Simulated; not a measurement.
Geometry relaxation, with input and output: W$_{14}$S$_{27}$ (charge −1) (part 3 of 3)

W$_{14}$S$_{27}$ (defect cell, 41 atoms in the cell, total charge −1); DFT LDA, scalar-relativistic, plane waves, PAW, spin-polarised; cutoff 420 eV, 2×2×2 k-mesh, Gaussian smearing of 0.01 eV, collinear spins. The structure derives from a Materials Project entry. It belongs to a series of runs on one base structure; here: S vacancy (site f), charge -1, atoms relaxed at the host's cell, started again with a moment of 3 μB.

**Output, continued**
```
--- Relaxed structure (2 steps of the walk, 2 accepted, 0 SCFs on fresh bases) ---
  F+E_penalty+E_count = -165318.48724599 eV   max|allowed force component| = 2.239e-3 eV/Å
  atoms:
    - { symbol: W, position: [0.47586740169999997, 0.09548271959999999, 0.2493158142] }
    - { symbol: W, position: [0.6184917327999999, 0.5239313958, 0.24988747239999998] }
    - { symbol: W, position: [0.19029290090000003, 0.23853495590000004, 0.24990931139999997] }
    - { symbol: W, position: [0.7613507196, 0.9526400516000001, 0.2499130954] }
    - { symbol: W, position: [0.3328090426, 0.6668324664, 0.2498682022] }
    - { symbol: W, position: [0.9044134047999999, 0.3812308836, 0.2499722837] }
    - { symbol: W, position: [0.04746834410000006, 0.8098738401000001, 0.2498544374] }
    - { symbol: W, position: [0.6537811833999999, 0.3264236059, 0.7505911954] }
    - { symbol: W, position: [0.8103549417, 0.7626132587, 0.7469822586] }
    - { symbol: W, position: [0.3818741701, 0.47646970590000004, 0.7494806196] }
    - { symbol: W, position: [0.9504246975999999, 0.1895559195, 0.7483981742] }
    - { symbol: W, position: [0.5192366877, 0.9048009779, 0.7538912611] }
    - { symbol: W, position: [0.09803957320000005, 0.6215494981000002, 0.7492189674999999] }
    - { symbol: W, position: [0.2523311553, 0.05548809279999999, 0.7498526376] }
    - { symbol: S, position: [0.6147609332, 0.5163224389, 0.6197555946] }
    - { symbol: S, position: [0.1957706504, 0.23862814790000003, 0.6209520625] }
    - { symbol: S, position: [0.7526844756, 0.9539196135, 0.6215928149] }
    - { symbol: S, position: [0.3355962681, 0.6726524496000001, 0.6209564887] }
    - { symbol: S, position: [0.8959395063, 0.3774384197, 0.6224941731] }
    - { symbol: S, position: [0.058847321800000046, 0.8177138887000001, 0.6209738205] }
    - { symbol: S, position: [0.6665776953, 0.3339087927, 0.12113889049999998] }
    - { symbol: S, position: [0.8092583796999999, 0.7621496728000001, 0.121376881] }
    - { symbol: S, position: [0.3805605298, 0.4765198712, 0.1211789757] }
    - { symbol: S, position: [0.9521125044999998, 0.19081632409999993, 0.1213329537] }
    - { symbol: S, position: [0.5234691721, 0.9046850108, 0.1211082057] }
    - { symbol: S, position: [0.09459935540000004, 0.6190777748, 0.1212022113] }
    - { symbol: S, position: [0.23747659219999998, 0.04785434759999999, 0.1210857393] }
    - { symbol: S, position: [0.477259881, 0.0946890903, 0.882267099] }
    - { symbol: S, position: [0.6235454565, 0.5260024215, 0.8766145516] }
    - { symbol: S, position: [0.18945007950000003, 0.234962639, 0.8766251310999998] }
    - { symbol: S, position: [0.7614713865, 0.9504012648000001, 0.8765072570999999] }
    - { symbol: S, position: [0.3330157563, 0.6650732109, 0.8794165574] }
    - { symbol: S, position: [0.9015682921999999, 0.381554583, 0.8760025686999999] }
    - { symbol: S, position: [0.04979659560000002, 0.8138414937, 0.8752118551] }
    - { symbol: S, position: [0.6659783439, 0.33317928660000007, 0.3782568584] }
    - { symbol: S, position: [0.8092041979999999, 0.7621823983999999, 0.3785121316] }
    - { symbol: S, position: [0.3806156412, 0.4765002702999999, 0.378595187] }
    - { symbol: S, position: [0.9519131184, 0.19065102399999997, 0.3786168557] }
    - { symbol: S, position: [0.5231661922, 0.9050973815, 0.3782960424] }
    - { symbol: S, position: [0.09498068320000003, 0.6194670668, 0.3785249903999999] }
    - { symbol: S, position: [0.2382491733, 0.0480572404, 0.37819183319999994] }
--- Löwdin populations: 41 sites ---
  site symbol       q [e]    m [muB]
     0      W     13.6207     0.0000
     1      W     13.6209    -0.0000
     2      W     13.6212    -0.0000
     3      W     13.6203    -0.0000
     4      W     13.6205    -0.0000
     5      W     13.6203    -0.0000
     6      W     13.6209    -0.0000
     7      W     13.6727     0.0000
     8      W     13.6445    -0.0000
     9      W     13.6356    -0.0000
    10      W     13.6234    -0.0000
    11      W     13.6963     0.0000
    12      W     13.6228    -0.0000
    13      W     13.6629    -0.0000
    14      S      6.1272    -0.0000
    15      S      6.1299    -0.0000
    16      S      6.1269    -0.0000
    17      S      6.1293    -0.0000
    18      S      6.1411    -0.0000
    19      S      6.1408     0.0000
    20      S      6.0827    -0.0000
    21      S      6.0852    -0.0000
    22      S      6.0854    -0.0000
    23      S      6.0849    -0.0000
    24      S      6.0831    -0.0000
    25      S      6.0836    -0.0000
    26      S      6.0829    -0.0000
    27      S      6.0973    -0.0000
    28      S      6.0888    -0.0000
    29      S      6.1072    -0.0000
    30      S      6.1030    -0.0000
    31      S      6.1060    -0.0000
    32      S      6.1290    -0.0000
    33      S      6.1147    -0.0000
    34      S      6.0838    -0.0000
    35      S      6.0844    -0.0000
    36      S      6.0803    -0.0000
    37      S      6.0836    -0.0000
    38      S      6.0827    -0.0000
    39      S      6.0804    -0.0000
    40      S      6.0839    -0.0000
  spilling = 0.009440 (of n_electrons = 359.000000)
```

**File populations.tsv**
```
# site	symbol	l	j	q_up	q_dn
# orbitals = lowdin
# n_electrons = 359.000000
# spilling = 0.009440
0	W	0_5S	-	0.987542	0.987542
0	W	0_6S	-	0.302061	0.302061
0	W	1_5P	-	2.997840	2.997840
0	W	2_5D	-	2.522888	2.522888
1	W	0_5S	-	0.987573	0.987573
1	W	0_6S	-	0.302209	0.302209
1	W	1_5P	-	2.997854	2.997854
1	W	2_5D	-	2.522838	2.522838
2	W	0_5S	-	0.987574	0.987574
2	W	0_6S	-	0.302156	0.302156
2	W	1_5P	-	2.997852	2.997852
2	W	2_5D	-	2.523000	2.523000
3	W	0_5S	-	0.987578	0.987578
3	W	0_6S	-	0.302156	0.302156
3	W	1_5P	-	2.997854	2.997854
3	W	2_5D	-	2.522578	2.522578
4	W	0_5S	-	0.987567	0.987567
4	W	0_6S	-	0.302151	0.302151
4	W	1_5P	-	2.997854	2.997854
4	W	2_5D	-	2.522684	2.522684
5	W	0_5S	-	0.987565	0.987565
5	W	0_6S	-	0.302209	0.302209
5	W	1_5P	-	2.997850	2.997850
5	W	2_5D	-	2.522545	2.522545
6	W	0_5S	-	0.987569	0.987569
6	W	0_6S	-	0.302151	0.302151
6	W	1_5P	-	2.997851	2.997851
6	W	2_5D	-	2.522857	2.522857
7	W	0_5S	-	0.988376	0.988376
7	W	0_6S	-	0.330547	0.330547
7	W	1_5P	-	2.997167	2.997167
7	W	2_5D	-	2.520271	2.520267
8	W	0_5S	-	0.988254	0.988254
8	W	0_6S	-	0.301669	0.301669
8	W	1_5P	-	2.997774	2.997774
8	W	2_5D	-	2.534571	2.534573
9	W	0_5S	-	0.987663	0.987663
9	W	0_6S	-	0.301752	0.301752
9	W	1_5P	-	2.997911	2.997911
9	W	2_5D	-	2.530449	2.530449
10	W	0_5S	-	0.987980	0.987980
10	W	0_6S	-	0.303048	0.303048
10	W	1_5P	-	2.997750	2.997750
10	W	2_5D	-	2.522900	2.522902
11	W	0_5S	-	0.988436	0.988436
11	W	0_6S	-	0.325067	0.325067
11	W	1_5P	-	2.997314	2.997314
11	W	2_5D	-	2.537356	2.537347
12	W	0_5S	-	0.987840	0.987840
12	W	0_6S	-	0.302769	0.302769
12	W	1_5P	-	2.997783	2.997783
12	W	2_5D	-	2.523001	2.523003
13	W	0_5S	-	0.988321	0.988321
13	W	0_6S	-	0.330814	0.330814
13	W	1_5P	-	2.997261	2.997261
13	W	2_5D	-	2.515053	2.515053
14	S	0_3S	-	0.885228	0.885228
14	S	1_3P	-	2.178379	2.178380
15	S	0_3S	-	0.885332	0.885332
15	S	1_3P	-	2.179609	2.179610
16	S	0_3S	-	0.884865	0.884865
16	S	1_3P	-	2.178575	2.178575
17	S	0_3S	-	0.885720	0.885720
17	S	1_3P	-	2.178937	2.178937
18	S	0_3S	-	0.886027	0.886027
18	S	1_3P	-	2.184503	2.184504
19	S	0_3S	-	0.885767	0.885767
19	S	1_3P	-	2.184644	2.184644
20	S	0_3S	-	0.887489	0.887489
20	S	1_3P	-	2.153844	2.153844
21	S	0_3S	-	0.887311	0.887311
21	S	1_3P	-	2.155273	2.155273
22	S	0_3S	-	0.887366	0.887366
22	S	1_3P	-	2.155322	2.155322
23	S	0_3S	-	0.887370	0.887370
23	S	1_3P	-	2.155087	2.155087
24	S	0_3S	-	0.887362	0.887362
24	S	1_3P	-	2.154188	2.154188
25	S	0_3S	-	0.887419	0.887419
25	S	1_3P	-	2.154406	2.154406
26	S	0_3S	-	0.887397	0.887397
26	S	1_3P	-	2.154066	2.154067
27	S	0_3S	-	0.879644	0.879644
27	S	1_3P	-	2.169016	2.169017
28	S	0_3S	-	0.884452	0.884452
28	S	1_3P	-	2.159944	2.159945
29	S	0_3S	-	0.885999	0.885999
29	S	1_3P	-	2.167623	2.167624
30	S	0_3S	-	0.883810	0.883810
30	S	1_3P	-	2.167681	2.167682
31	S	0_3S	-	0.884802	0.884802
31	S	1_3P	-	2.168184	2.168185
32	S	0_3S	-	0.887320	0.887320
32	S	1_3P	-	2.177183	2.177183
33	S	0_3S	-	0.886310	0.886310
33	S	1_3P	-	2.171017	2.171017
34	S	0_3S	-	0.887219	0.887219
34	S	1_3P	-	2.154705	2.154705
35	S	0_3S	-	0.887397	0.887397
35	S	1_3P	-	2.154810	2.154810
36	S	0_3S	-	0.887724	0.887724
36	S	1_3P	-	2.152407	2.152407
37	S	0_3S	-	0.887323	0.887323
37	S	1_3P	-	2.154469	2.154469
38	S	0_3S	-	0.887345	0.887345
38	S	1_3P	-	2.154019	2.154019
39	S	0_3S	-	0.887564	0.887564
39	S	1_3P	-	2.152620	2.152620
40	S	0_3S	-	0.887110	0.887110
40	S	1_3P	-	2.154827	2.154827
```

**Trajectory as extended XYZ (Å, eV, eV/Å), 2 frames, from step=1 to step=2**
```
41
Lattice="-1.5634 -8.1236 0.0000 7.8170 2.7079 0.0000 0.0000 0.0000 12.1627" Properties=species:S:1:pos:R:3:forces:R:3 step=1 energy=-165318.48724
W     0.0024   -3.6072    3.0324   -0.0001   0.0002   0.0004
W     3.1286   -3.6057    3.0393    0.0000  -0.0002   0.0001
W     1.5671   -0.8999    3.0396    0.0003   0.0002   0.0002
W     6.2565   -3.6053    3.0396    0.0001  -0.0002   0.0003
W     4.6923   -0.8979    3.0391    0.0000   0.0000   0.0001
W     1.5661   -6.3148    3.0403    0.0003   0.0000   0.0002
W     6.2565    1.8074    3.0389   -0.0001   0.0002   0.0003
W     1.5295   -4.4272    9.1292    0.0007  -0.0010  -0.0001
W     4.6944   -4.5180    9.0853   -0.0004   0.0001   0.0002
W     3.1275   -1.8120    9.1157    0.0006   0.0009   0.0001
W    -0.0041   -7.2076    9.1025    0.0013   0.0007  -0.0009
W     6.2610   -1.7680    9.1694   -0.0018  -0.0006   0.0005
W     4.7054    0.8866    9.1125    0.0003   0.0005  -0.0002
W     0.0393   -1.8996    9.1202    0.0001   0.0007   0.0009
S     3.0750   -3.5960    7.5379   -0.0007  -0.0014   0.0004
S     1.5593   -0.9442    7.5525   -0.0004   0.0006   0.0002
S     6.2800   -3.5314    7.5602    0.0005  -0.0004  -0.0009
S     4.7334   -0.9048    7.5525    0.0003  -0.0001  -0.0014
S     1.5497   -6.2562    7.5712   -0.0003  -0.0005  -0.0010
S     6.3000    1.7362    7.5527    0.0000   0.0017  -0.0010
S     1.5680   -4.5108    1.4734   -0.0002  -0.0004   0.0004
S     4.6925   -4.5103    1.4763   -0.0001   0.0001   0.0004
S     3.1300   -1.8012    1.4739    0.0003  -0.0001   0.0003
S     0.0031   -7.2179    1.4757   -0.0002  -0.0002   0.0003
S     6.2535   -1.8027    1.4730    0.0000   0.0002   0.0000
S     4.6914    0.9079    1.4741   -0.0004   0.0002   0.0003
S     0.0028   -1.7996    1.4727    0.0000   0.0000   0.0004
S    -0.0060   -3.6207   10.7308   -0.0005  -0.0005   0.0003
S     3.1369   -3.6411   10.6620    0.0012  -0.0010  -0.0012
S     1.5405   -0.9028   10.6621    0.0004   0.0018  -0.0003
S     6.2388   -3.6123   10.6607    0.0005  -0.0010   0.0006
S     4.6782   -0.9044   10.6961    0.0001  -0.0011   0.0005
S     1.5731   -6.2908   10.6546   -0.0004  -0.0018   0.0004
S     6.2839    1.7993   10.6449   -0.0015   0.0025   0.0000
S     1.5633   -4.5080    4.6006    0.0002  -0.0003  -0.0001
S     4.6928   -4.5098    4.6037   -0.0001   0.0001  -0.0006
S     3.1297   -1.8017    4.6047    0.0004  -0.0001  -0.0003
S     0.0021   -7.2167    4.6050   -0.0002  -0.0002   0.0002
S     6.2572   -1.7991    4.6011   -0.0002   0.0000   0.0001
S     4.6939    0.9059    4.6039   -0.0001   0.0000   0.0002
S     0.0032   -1.8053    4.5998    0.0000   0.0002  -0.0001
41
Lattice="-1.5634 -8.1236 0.0000 7.8170 2.7079 0.0000 0.0000 0.0000 12.1627" Properties=species:S:1:pos:R:3:forces:R:3 step=2 energy=-165318.48725
W     0.0024   -3.6072    3.0324   -0.0002   0.0002   0.0004
W     3.1286   -3.6057    3.0393    0.0000  -0.0002   0.0001
W     1.5671   -0.8999    3.0396    0.0002   0.0002   0.0002
W     6.2565   -3.6053    3.0396    0.0002  -0.0001   0.0003
W     4.6923   -0.8979    3.0391    0.0001   0.0000   0.0001
W     1.5661   -6.3148    3.0403    0.0003  -0.0001   0.0002
W     6.2565    1.8074    3.0389   -0.0001   0.0001   0.0003
W     1.5295   -4.4272    9.1292    0.0007  -0.0008  -0.0001
W     4.6944   -4.5180    9.0853   -0.0006   0.0002   0.0001
W     3.1275   -1.8120    9.1157    0.0005   0.0010   0.0001
W    -0.0041   -7.2076    9.1025    0.0016   0.0005  -0.0009
W     6.2610   -1.7680    9.1694   -0.0019  -0.0002   0.0005
W     4.7054    0.8866    9.1125    0.0002   0.0002  -0.0002
W     0.0393   -1.8996    9.1202    0.0003   0.0006   0.0009
S     3.0750   -3.5960    7.5379   -0.0009  -0.0011   0.0005
S     1.5593   -0.9442    7.5525   -0.0002   0.0004   0.0004
S     6.2800   -3.5314    7.5602    0.0006  -0.0002  -0.0011
S     4.7334   -0.9048    7.5525    0.0002  -0.0001  -0.0011
S     1.5497   -6.2562    7.5712   -0.0001  -0.0004  -0.0010
S     6.3000    1.7362    7.5527   -0.0001   0.0014  -0.0010
S     1.5680   -4.5108    1.4734   -0.0003  -0.0003   0.0003
S     4.6925   -4.5103    1.4763   -0.0001   0.0000   0.0004
S     3.1300   -1.8012    1.4739    0.0003  -0.0001   0.0002
S     0.0031   -7.2179    1.4757   -0.0002  -0.0002   0.0002
S     6.2535   -1.8027    1.4730    0.0001   0.0002   0.0001
S     4.6914    0.9079    1.4741   -0.0003   0.0002   0.0002
S     0.0028   -1.7996    1.4727    0.0000  -0.0001   0.0005
S    -0.0060   -3.6207   10.7308   -0.0005  -0.0005   0.0002
S     3.1369   -3.6411   10.6620    0.0010  -0.0006  -0.0012
S     1.5405   -0.9028   10.6621    0.0005   0.0016  -0.0005
S     6.2388   -3.6123   10.6607    0.0006  -0.0008   0.0009
S     4.6782   -0.9044   10.6961    0.0000  -0.0012   0.0002
S     1.5731   -6.2908   10.6546   -0.0002  -0.0018   0.0004
S     6.2839    1.7993   10.6449   -0.0015   0.0022   0.0001
S     1.5633   -4.5080    4.6006    0.0001  -0.0003  -0.0001
S     4.6928   -4.5098    4.6037    0.0000   0.0001  -0.0006
S     3.1297   -1.8017    4.6047    0.0004   0.0000  -0.0002
S     0.0021   -7.2167    4.6050   -0.0003  -0.0001   0.0002
S     6.2572   -1.7991    4.6011   -0.0001   0.0000   0.0000
S     4.6939    0.9059    4.6039   -0.0001   0.0000   0.0002
S     0.0032   -1.8053    4.5998    0.0000   0.0002  -0.0001
```

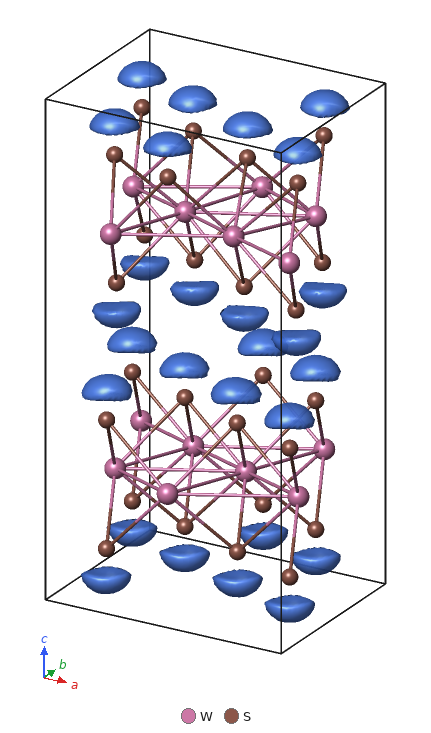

Isosurface of the electron localisation function at 0.9 (blue), seen slightly off an axis. Core shells and regions of very low density are left out. Sticks mark near contacts. The outline is the calculation cell. Profiles from the grid: W–S (2.36 Å): the ELF is about 0.50 at the midpoint. W–W (2.93 Å): the ELF is about 0.45 at the midpoint. The plotted fields are those of the smooth pseudo-waves, so they aren't physical inside the PAW spheres.

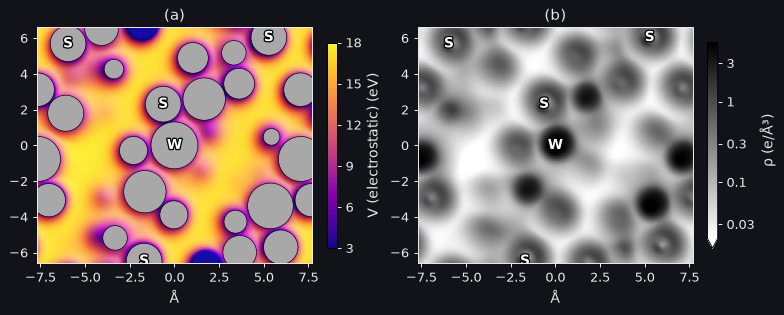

(a) electrostatic potential energy of an electron; (b) valence charge density (pseudo) on the (111) plane of the calculation cell. Grey discs, where drawn, cover atomic cores. Atoms in the plane: W and S. W–S (2.39 Å): ρ at the midpoint is about 0.65 e/Å³. Away from the nuclei the density in this plane falls to 0.009 e/Å³ at its lowest. Outside the cores the potential energy rises away from the atoms and is highest about 2.5 Å from the nearest atoms; outside the discs it spans about 13 eV, and its zero is arbitrary.

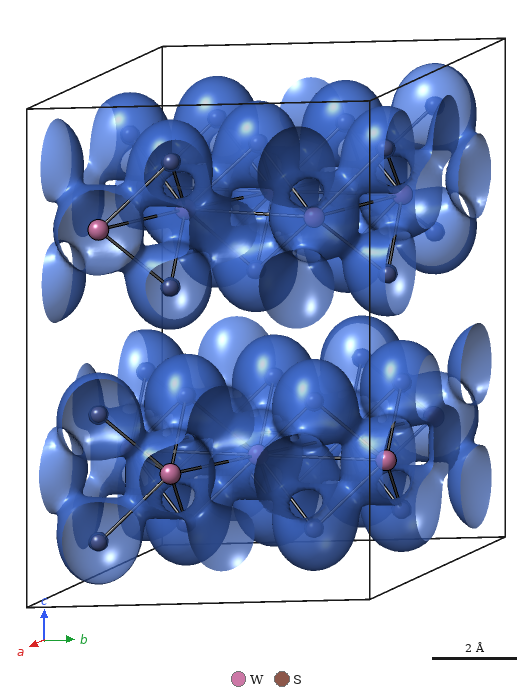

Isosurface of the valence electron density at 0.5 e/Å³ (blue), seen slightly off an axis. Sticks mark near contacts. The outline is the calculation cell. At this value the density is joined into sheets; it holds about 70 % of the electrons treated as valence (semicore included). It is pinched off along the W–W (2.93 Å) and W–W (3.03 Å) contacts. On the grid the lowest density along these lines, outside the cores, is 0.69 e/Å³ (W–S, 2.36 Å), 0.35 e/Å³ (W–W, 2.93 Å), 0.64 e/Å³ (W–S, 2.40 Å) and 0.3 e/Å³ (W–W, 3.03 Å).

The LDA relaxation behind this (41 atoms in its input) took 5.7 min on 4 threads of AMD EPYC (Zen 3), with a peak memory of 4.2 GiB. The command was `dft run input.yaml --threads 4 --pin off --max-ram 8192MiB --backend cpu --events-out ev --progress --plain --runs-dir out`. The machine was shared, so the time is rough. The program was a development build.
